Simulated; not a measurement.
**Run report: C$_{4}$H$_{5}$NO, molecular dynamics (part 1 of 2)**

- system: C$_{4}$H$_{5}$NO, SMILES C=C1CN=CO1
- method: RKS PBE-d3bjatm/def2-SVP

The geometry comes from this level: PBE0-D4/def2-TZVP. Figures and captions count atoms from 1; the log counts them from 0 in places.

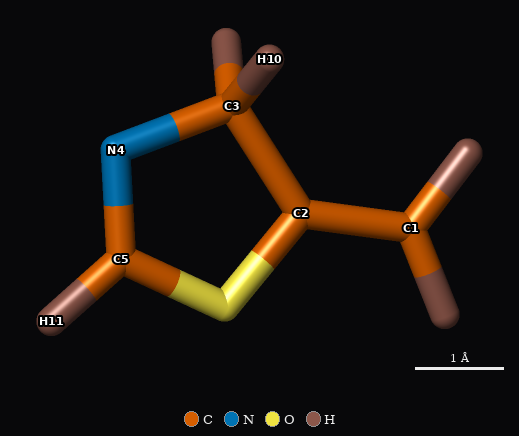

**Figure 1.** The starting structure (stick view, seen at a tilt; atoms are numbered from 1 in the order of the input). Bond lengths as drawn: C–C 1.32 to 1.51 Å, C–H 1.08 to 1.09 Å, C–N 1.26 to 1.46 Å and C–O 1.36 to 1.38 Å.

Key numbers

```json
{"quantity": "outcome", "value": "finished"}
{"quantity": "mean temperature over the second half", "value": "266 K"}
{"quantity": "trajectory", "value": "50 steps, 25 fs"}
{"quantity": "ensemble", "value": "nvt_langevin"}
{"quantity": "temperature in the input", "value": "500 K"}
{"quantity": "time step", "value": "0.5 fs"}
{"quantity": "potential energy (last step)", "value": "−7750.1557 eV"}
{"quantity": "mean-field energy (last step)", "value": "−7749.9284 eV"}
{"quantity": "dispersion energy (last step)", "value": "−0.2273 eV"}
{"quantity": "SCF solution under orbital rotations (last step)", "value": "stable"}
{"quantity": "largest force (length of the vector) (last step)", "value": "2.757 eV/Å"}
{"quantity": "dipole moment (last step)", "value": "0.67 D"}
{"quantity": "hardware", "value": "4 threads of Arm Neoverse V2, 23 GiB of memory available, shared host"}
{"quantity": "wall time", "value": "43 s (CPU time 2.7 min)"}
{"quantity": "peak memory", "value": "0.14 GiB"}
```

Notes

So short a trajectory is not equilibrated. The logged temperature at the start can lie below the typed one, since it is counted over all degrees of freedom. The temperature stays far from the 500 K of the thermostat over the second half: the run isn't equilibrated.

Input
```yaml
crystal:
  periodic: [false, false, false]
  atoms:
    - {symbol: C, position_ang: [-0.602313, -1.145418, 1.307851]}
    - {symbol: C, position_ang: [-0.253414, -0.335144, 0.323861]}
    - {symbol: C, position_ang: [1.014317, 0.431878, 0.046016]}
    - {symbol: N, position_ang: [0.751475, 1.130850, -1.208080]}
    - {symbol: C, position_ang: [-0.420211, 0.805126, -1.531054]}
    - {symbol: O, position_ang: [-1.111708, -0.041655, -0.721731]}
    - {symbol: H, position_ang: [0.094136, -1.352478, 2.108250]}
    - {symbol: H, position_ang: [-1.577774, -1.611567, 1.332729]}
    - {symbol: H, position_ang: [1.883599, -0.222934, -0.062594]}
    - {symbol: H, position_ang: [1.247984, 1.151907, 0.835595]}
    - {symbol: H, position_ang: [-0.960891, 1.132535, -2.410344]}
basis:
  gaussian: {orbitals: def2-SVP}
hamiltonian: {xc: {name: PBE}, dispersion: d3bjatm}
md: {timestep: 0.5 fs, n_steps: 50, ensemble: nvt_langevin, temperature: 500, initial_velocities: maxwell_boltzmann, friction: 0.01, seed: 995}
```

Command:
```bash
dft run in.yaml --threads 4 --pin off --events-out ev --progress --plain --max-ram 10444MiB
```

The program's output
```
Functional definition: PBE
  name "PBE"
  cite "Perdew, Burke & Ernzerhof, Phys. Rev. Lett. 77, 3865 (1996) doi:10.1103/PhysRevLett.77.3865"
  parent pbe
  parameter kappa = 0.804
  parameter beta = 0.06672455060314922
  exchange = pbe_x(kappa = kappa, mu = beta*pi^2/3)
  correlation = pbe_c(beta = beta)
1237 factors; their error is unknown
mean field evaluation 1: about -7740.9576 eV, gradient 6.2e1 eV
mean field evaluation 2: about -7727.1637 eV, gradient 9.5e1 eV
mean field evaluation 4: about -7750.2822 eV, gradient 6.9e0 eV
mean field evaluation 8: about -7750.3781 eV, gradient 1.2e-1 eV
mean field evaluation 16: about -7750.3094 eV, gradient 3.3e-3 eV
mean field -7750.30935957 eV, -284.8186156160 hartree, gradient 2.7e-5 eV, S^2 0.000000; 0 other end points of the search recorded, 0 dependent functions left out
the calculation of the forces begins
reference -7750.30939174 eV, -284.8186167982 hartree; 22, 22 occupied and 87, 87 virtual orbitals, 1237 factors
md step     0: t =     0.00 fs  T =   454.5 K  F+E_penalty+E_count = -7750.54027961 eV  E_kin = 0.646300 eV  (31 SCF iters)
these checks for a lower state are left out or cut short: starts, cluster_reference, orbital_swaps, neighbouring_geometries, increment
1237 factors; their error is unknown
mean field -7750.29228592 eV, -284.8179881709 hartree, gradient 1.6e-5 eV, S^2 0.000000; 0 other end points of the search recorded, 0 dependent functions left out
the calculation of the forces begins
reference -7750.29231813 eV, -284.8179893544 hartree; 22, 22 occupied and 87, 87 virtual orbitals, 1237 factors
md step     1: t =     0.50 fs  T =   425.9 K  F+E_penalty+E_count = -7750.52318912 eV  E_kin = 0.605564 eV  (34 SCF iters)
[... from here on the SCF iterations and repeated set-up lines of each step are left out, up to the last step ...]
md step     2: t =     1.00 fs  T =   370.6 K  F+E_penalty+E_count = -7750.46319257 eV  E_kin = 0.526970 eV  (33 SCF iters)
md step     3: t =     1.50 fs  T =   336.0 K  F+E_penalty+E_count = -7750.38067450 eV  E_kin = 0.477807 eV  (33 SCF iters)
md step     4: t =     2.00 fs  T =   284.8 K  F+E_penalty+E_count = -7750.29850441 eV  E_kin = 0.404991 eV  (34 SCF iters)
md step     5: t =     2.50 fs  T =   255.6 K  F+E_penalty+E_count = -7750.23417542 eV  E_kin = 0.363380 eV  (33 SCF iters)
md step     6: t =     3.00 fs  T =   222.4 K  F+E_penalty+E_count = -7750.20161537 eV  E_kin = 0.316193 eV  (33 SCF iters)
md step     7: t =     3.50 fs  T =   224.7 K  F+E_penalty+E_count = -7750.20349814 eV  E_kin = 0.319447 eV  (34 SCF iters)
md step     8: t =     4.00 fs  T =   237.1 K  F+E_penalty+E_count = -7750.22936138 eV  E_kin = 0.337111 eV  (34 SCF iters)
md step     9: t =     4.50 fs  T =   275.0 K  F+E_penalty+E_count = -7750.27140907 eV  E_kin = 0.391045 eV  (33 SCF iters)
md step    10: t =     5.00 fs  T =   301.0 K  F+E_penalty+E_count = -7750.31240651 eV  E_kin = 0.428023 eV  (33 SCF iters)
md step    11: t =     5.50 fs  T =   317.0 K  F+E_penalty+E_count = -7750.33489525 eV  E_kin = 0.450793 eV  (34 SCF iters)
md step    12: t =     6.00 fs  T =   327.3 K  F+E_penalty+E_count = -7750.32953547 eV  E_kin = 0.465356 eV  (34 SCF iters)
md step    13: t =     6.50 fs  T =   281.3 K  F+E_penalty+E_count = -7750.29020779 eV  E_kin = 0.399949 eV  (33 SCF iters)
md step    14: t =     7.00 fs  T =   232.5 K  F+E_penalty+E_count = -7750.22208580 eV  E_kin = 0.330609 eV  (34 SCF iters)
md step    15: t =     7.50 fs  T =   172.9 K  F+E_penalty+E_count = -7750.14639028 eV  E_kin = 0.245784 eV  (34 SCF iters)
md step    16: t =     8.00 fs  T =   145.5 K  F+E_penalty+E_count = -7750.09369874 eV  E_kin = 0.206838 eV  (34 SCF iters)
md step    17: t =     8.50 fs  T =   153.4 K  F+E_penalty+E_count = -7750.08598707 eV  E_kin = 0.218061 eV  (34 SCF iters)
md step    18: t =     9.00 fs  T =   176.6 K  F+E_penalty+E_count = -7750.12764373 eV  E_kin = 0.251075 eV  (53 SCF iters)
md step    19: t =     9.50 fs  T =   226.3 K  F+E_penalty+E_count = -7750.20431287 eV  E_kin = 0.321715 eV  (33 SCF iters)
md step    20: t =    10.00 fs  T =   281.7 K  F+E_penalty+E_count = -7750.28653373 eV  E_kin = 0.400575 eV  (34 SCF iters)
md step    21: t =    10.50 fs  T =   320.9 K  F+E_penalty+E_count = -7750.34656748 eV  E_kin = 0.456220 eV  (34 SCF iters)
md step    22: t =    11.00 fs  T =   353.1 K  F+E_penalty+E_count = -7750.36908575 eV  E_kin = 0.502126 eV  (33 SCF iters)
md step    23: t =    11.50 fs  T =   341.7 K  F+E_penalty+E_count = -7750.35101886 eV  E_kin = 0.485882 eV  (34 SCF iters)
md step    24: t =    12.00 fs  T =   313.5 K  F+E_penalty+E_count = -7750.30220521 eV  E_kin = 0.445807 eV  (34 SCF iters)
md step    25: t =    12.50 fs  T =   269.2 K  F+E_penalty+E_count = -7750.24215970 eV  E_kin = 0.382711 eV  (33 SCF iters)
md step    26: t =    13.00 fs  T =   253.4 K  F+E_penalty+E_count = -7750.19033845 eV  E_kin = 0.360359 eV  (34 SCF iters)
md step    27: t =    13.50 fs  T =   248.6 K  F+E_penalty+E_count = -7750.15736053 eV  E_kin = 0.353521 eV  (34 SCF iters)
md step    28: t =    14.00 fs  T =   238.1 K  F+E_penalty+E_count = -7750.15305754 eV  E_kin = 0.338576 eV  (34 SCF iters)
md step    29: t =    14.50 fs  T =   258.6 K  F+E_penalty+E_count = -7750.17986829 eV  E_kin = 0.367661 eV  (34 SCF iters)
md step    30: t =    15.00 fs  T =   280.3 K  F+E_penalty+E_count = -7750.22760671 eV  E_kin = 0.398561 eV  (35 SCF iters)
md step    31: t =    15.50 fs  T =   312.2 K  F+E_penalty+E_count = -7750.28128721 eV  E_kin = 0.443926 eV  (35 SCF iters)
md step    32: t =    16.00 fs  T =   331.4 K  F+E_penalty+E_count = -7750.32693148 eV  E_kin = 0.471267 eV  (33 SCF iters)
md step    33: t =    16.50 fs  T =   338.2 K  F+E_penalty+E_count = -7750.35464948 eV  E_kin = 0.480913 eV  (33 SCF iters)
md step    34: t =    17.00 fs  T =   365.4 K  F+E_penalty+E_count = -7750.35552074 eV  E_kin = 0.519502 eV  (34 SCF iters)
md step    35: t =    17.50 fs  T =   333.7 K  F+E_penalty+E_count = -7750.31772884 eV  E_kin = 0.474532 eV  (34 SCF iters)
md step    36: t =    18.00 fs  T =   273.1 K  F+E_penalty+E_count = -7750.24528351 eV  E_kin = 0.388249 eV  (34 SCF iters)
md step    37: t =    18.50 fs  T =   226.2 K  F+E_penalty+E_count = -7750.15744453 eV  E_kin = 0.321615 eV  (33 SCF iters)
md step    38: t =    19.00 fs  T =   157.3 K  F+E_penalty+E_count = -7750.08075093 eV  E_kin = 0.223629 eV  (35 SCF iters)
md step    39: t =    19.50 fs  T =   132.1 K  F+E_penalty+E_count = -7750.05067611 eV  E_kin = 0.187868 eV  (34 SCF iters)
md step    40: t =    20.00 fs  T =   163.7 K  F+E_penalty+E_count = -7750.08098656 eV  E_kin = 0.232744 eV  (35 SCF iters)
md step    41: t =    20.50 fs  T =   212.3 K  F+E_penalty+E_count = -7750.15201920 eV  E_kin = 0.301832 eV  (33 SCF iters)
md step    42: t =    21.00 fs  T =   274.2 K  F+E_penalty+E_count = -7750.23572530 eV  E_kin = 0.389837 eV  (34 SCF iters)
md step    43: t =    21.50 fs  T =   336.1 K  F+E_penalty+E_count = -7750.30156695 eV  E_kin = 0.477903 eV  (34 SCF iters)
md step    44: t =    22.00 fs  T =   359.3 K  F+E_penalty+E_count = -7750.32678721 eV  E_kin = 0.510814 eV  (33 SCF iters)
md step    45: t =    22.50 fs  T =   340.8 K  F+E_penalty+E_count = -7750.30714947 eV  E_kin = 0.484603 eV  (33 SCF iters)
md step    46: t =    23.00 fs  T =   283.0 K  F+E_penalty+E_count = -7750.26153715 eV  E_kin = 0.402342 eV  (33 SCF iters)
md step    47: t =    23.50 fs  T =   265.3 K  F+E_penalty+E_count = -7750.20963816 eV  E_kin = 0.377267 eV  (33 SCF iters)
md step    48: t =    24.00 fs  T =   224.3 K  F+E_penalty+E_count = -7750.16576924 eV  E_kin = 0.318893 eV  (33 SCF iters)
md step    49: t =    24.50 fs  T =   212.6 K  F+E_penalty+E_count = -7750.14574321 eV  E_kin = 0.302227 eV  (34 SCF iters)
these checks for a lower state are left out or cut short: starts, cluster_reference, orbital_swaps, neighbouring_geometries, increment
1237 factors; their error is unknown
mean field -7749.92833747 eV, -284.8046133120 hartree, gradient 1.9e-5 eV, S^2 0.000000; 0 other end points of the search recorded, 0 dependent functions left out
the calculation of the forces begins
reference -7749.92837096 eV, -284.8046145427 hartree; 22, 22 occupied and 87, 87 virtual orbitals, 1237 factors
1237 factors; their error is unknown
mean field evaluation 416: about -7750.0073 eV, gradient 6.6e-2 eV
mean field -7749.92833747 eV, -284.8046133120 hartree, gradient 1.9e-5 eV, S^2 0.000000; 1 other end points of the search recorded, 0 dependent functions left out
the calculation of the forces begins
reference -7749.92837096 eV, -284.8046145427 hartree; 22, 22 occupied and 87, 87 virtual orbitals, 1237 factors
md step    50: t =    25.00 fs  T =   226.0 K  F+E_penalty+E_count = -7750.15565031 eV  E_kin = 0.321324 eV  (54 SCF iters)
```

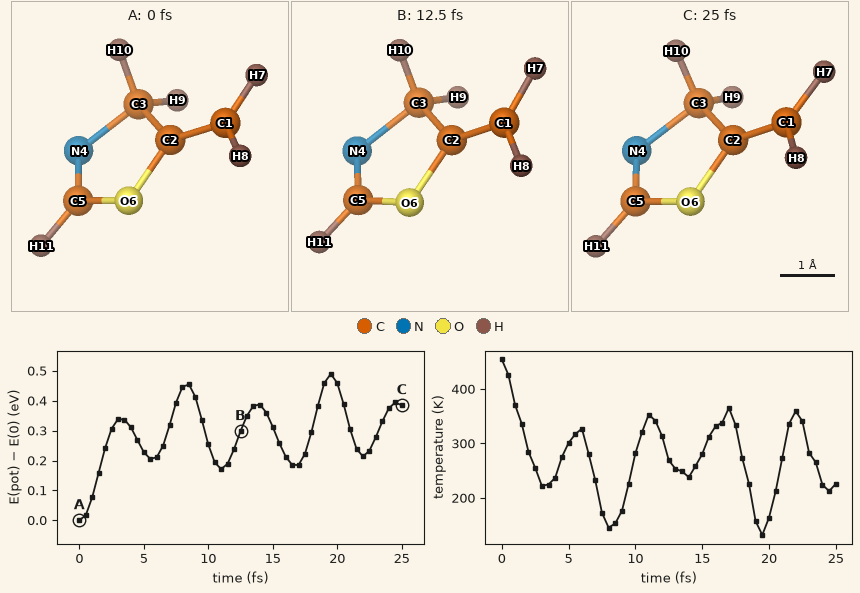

**Figure 2.** Frames of the molecular dynamics (ball-and-stick, seen at a tilt) above the curves, on which the letters mark them. The trajectory kept here has 51 frames over 25 fs. The temperature starts at 455 K, ranges from 132 to 455 K and averages 266 K over the second half. The potential energy ends 0.385 eV above its first value. After an unweighted best fit of the last frame on the first, the root-mean-square displacement is 0.12 Å, and H7 has moved furthest (0.22 Å).

```
Total energy: -7750.15568380 eV, -284.8129681353 hartree
Atom 0 at    -0.624608    -1.200394     1.350724 Å, force    -1.269824    -1.243706     1.669975 eV/Å
Atom 1 at    -0.217689    -0.409477     0.340669 Å, force     0.777095     0.755059    -0.464754 eV/Å
Atom 2 at     1.122821     0.368788     0.011353 Å, force    -2.617024     0.238261    -0.835009 eV/Å
Atom 3 at     0.756827     1.152332    -1.193549 Å, force     1.241538     0.168955     0.118452 eV/Å
Atom 4 at    -0.441578     0.897255    -1.494694 Å, force    -0.380917    -0.857747     0.553111 eV/Å
Atom 5 at    -1.106476    -0.028364    -0.680824 Å, force    -0.091340     0.222255    -0.162890 eV/Å
Atom 6 at     0.047542    -1.554252     2.251326 Å, force    -1.031794     0.805898    -1.820258 eV/Å
Atom 7 at    -1.771706    -1.545127     1.413321 Å, force     2.434380     0.669563    -0.268542 eV/Å
Atom 8 at     2.004706    -0.214667    -0.176023 Å, force     0.850606    -0.941221    -0.248745 eV/Å
Atom 9 at     1.387150     1.094936     0.766672 Å, force     0.161959     0.482235     0.986630 eV/Å
Atom 10 at    -0.988980     1.317165    -2.368484 Å, force    -0.074679    -0.299550     0.472031 eV/Å
Dipole moment:     0.019053    -0.055677     0.125543 e Å
```

Trajectory as extended XYZ (Å, eV, eV/Å), 19 of the 51 frames kept, from step=0 to step=50
```
11
Properties=species:S:1:pos:R:3:forces:R:3 step=0 time_fs=0.0 energy=-7750.54028 temperature=454.5
C    -0.6023   -1.1454    1.3079   -0.1567  -0.4082   0.5120
C    -0.2534   -0.3351    0.3239    0.2028   0.3562  -0.3999
C     1.0143    0.4319    0.0460   -0.2357   0.0654  -0.2649
N     0.7515    1.1308   -1.2081    1.2221   0.5167   0.0696
C    -0.4202    0.8051   -1.5311   -0.5830  -0.0990  -0.2578
O    -1.1117   -0.0417   -0.7217   -0.6171  -0.2728  -0.0173
H     0.0941   -1.3525    2.1082    0.3897  -0.1221   0.4579
H    -1.5778   -1.6116    1.3327   -0.5531  -0.2607   0.0092
H     1.8836   -0.2229   -0.0626    0.5030  -0.3302  -0.0150
H     1.2480    1.1519    0.8356    0.1816   0.3663   0.4409
H    -0.9609    1.1325   -2.4103   -0.3535   0.1884  -0.5346
11
Properties=species:S:1:pos:R:3:forces:R:3 step=3 time_fs=1.5 energy=-7750.38068 temperature=336.0
C    -0.6055   -1.1361    1.2967   -0.8565  -2.2666   2.7174
C    -0.2356   -0.3417    0.3251   -0.4882   0.7629  -1.2202
C     1.0126    0.4303    0.0428   -0.2158  -0.7091  -0.9503
N     0.7597    1.1317   -1.2076    0.6916   0.4140   0.0034
C    -0.4223    0.8075   -1.5184   -0.2510  -0.1188  -0.1041
O    -1.1226   -0.0403   -0.7257    0.0402  -0.3400   0.4137
H     0.1130   -1.3532    2.1635   -0.8944   0.2207  -1.0760
H    -1.6352   -1.6513    1.3124    1.3727   0.7596  -0.0293
H     1.8758   -0.2275   -0.0526    0.6517  -0.4236  -0.0994
H     1.2380    1.1104    0.8240    0.4465   1.2680   1.3350
H    -0.9750    1.1268   -2.3777   -0.4970   0.4330  -0.9902
11
Properties=species:S:1:pos:R:3:forces:R:3 step=6 time_fs=3.0 energy=-7750.20161 temperature=222.4
C    -0.6109   -1.1317    1.2899   -0.7097  -2.8750   3.6599
C    -0.2183   -0.3466    0.3245   -1.2414   0.7500  -1.4739
C     1.0112    0.4281    0.0392    0.4308  -0.7484  -0.7382
N     0.7681    1.1345   -1.2093    0.0404   0.2130   0.0355
C    -0.4270    0.8095   -1.5049   -0.1130   0.1504  -0.5465
O    -1.1351   -0.0396   -0.7290    0.6523  -0.3505   0.7407
H     0.1252   -1.3486    2.2022   -1.5125   0.3452  -1.8511
H    -1.6577   -1.6730    1.2923    1.9189   1.1092  -0.0007
H     1.8789   -0.2400   -0.0455    0.4465  -0.2308  -0.1285
H     1.2405    1.0913    0.8406    0.4041   1.1970   1.1525
H    -0.9928    1.1290   -2.3629   -0.3165   0.4398  -0.8495
```
